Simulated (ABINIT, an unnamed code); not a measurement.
Two runs on AlGaN2 (P3m1).

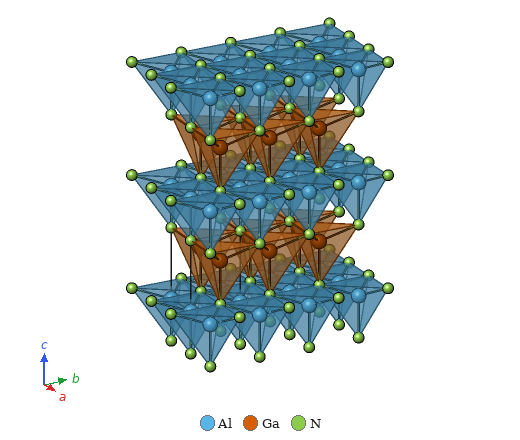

The structure (aluminium blue, gallium orange, nitrogen green). 2×3×2 cells are drawn. Some periodic images of atoms are drawn too.

```xyz
4
Lattice="3.1453 0.0000 0.0000 -1.5726 2.7239 0.0000 0.0000 0.0000 5.0969" Properties=species:S:1:pos:R:3 pbc="T T T"
Al    0.0000    0.0000    5.0931
Ga    1.5726    0.9080    2.5340
N     1.5726    0.9080    0.5699
N     0.0000    0.0000    3.2017
```

The cell and positions are those that the Materials Project relaxed with its own functionals (PBE, PBE+U or r2SCAN), kept fixed.

The first (ABINIT, G0W0 on LDA, norm-conserving files, 3×3×2 mesh, 41 bands, screening to 114.3 eV, Godby-Needs plasmon pole) moved the gap on the mesh from 2.92 eV to 3.80 eV.

What gap does the second give (ABINIT, G0W0 on LDA, norm-conserving files, 3×3×2 mesh, 41 bands, screening to 114.3 eV, contour deformation)?

3.78 eV, that is −0.01 eV from the first. These two treatments agree here; that need not hold for other pole counts or grids.

In the G0W0 run levels were corrected at 1 k point alone, so a gap called «on the mesh» is the least over those, and an edge elsewhere would be missed.

The 3×3×2 mesh is coarse for this cell, which bears on the long-range parts of exchange and screening.

Wall times in the study that this comes from, which may hold more runs than are used here (ABINIT, LDA, AlGaN2, 4 atoms, cutoff 36 Ha), all on 1 thread of Arm Neoverse N1, shared host:

| run | k-mesh | bands | screening cutoff | frequencies | wall time |
| --- | --- | --- | --- | --- | --- |
| SCF | 6×6×4 | – | – | – | 89 s |
| states at fixed density | 3×3×2 | 91 | – | – | 68 s |
| screening | 3×3×2 | 41 | 4.2 Ha | plasmon pole | 17 s |
| G0W0 self-energy | 3×3×2 | 41 | 4.2 Ha | plasmon pole | 6.2 s |
| screening | 3×3×2 | 41 | 4.2 Ha | – | 20 s |
| G0W0 self-energy | 3×3×2 | 41 | 4.2 Ha | contour deformation | 5.6 s |

Each time is that of one step. Some steps read the files of earlier runs, which need not all be listed here.

[Paths, hosts, dates, memory and timing lines, banners, echoed tables and standing remarks are left out of the program output.]

[Logs are printed without paths, hosts, clocks, repeated set-up lines and the standing remarks that a program may print on its own settings, such as how far it seeks lower states.]

[Runs of the session that timed out or met a known fault of the program may be left out.]

[Hosts, paths, dates, database ids (printed as entryN), source tags and the programs' standing remarks are cut or masked in the printed files.]

[G0W0 gaps are taken among the corrected bands and points alone; a level outside them can change the order at an edge.]

[Where the unnamed code stands beside ABINIT at settings called matched, ABINIT's density can come from a denser mesh and the files from another edition; pairs whose starting gaps differed by over 0.03 eV were left out, so agreement reads better than it is.]
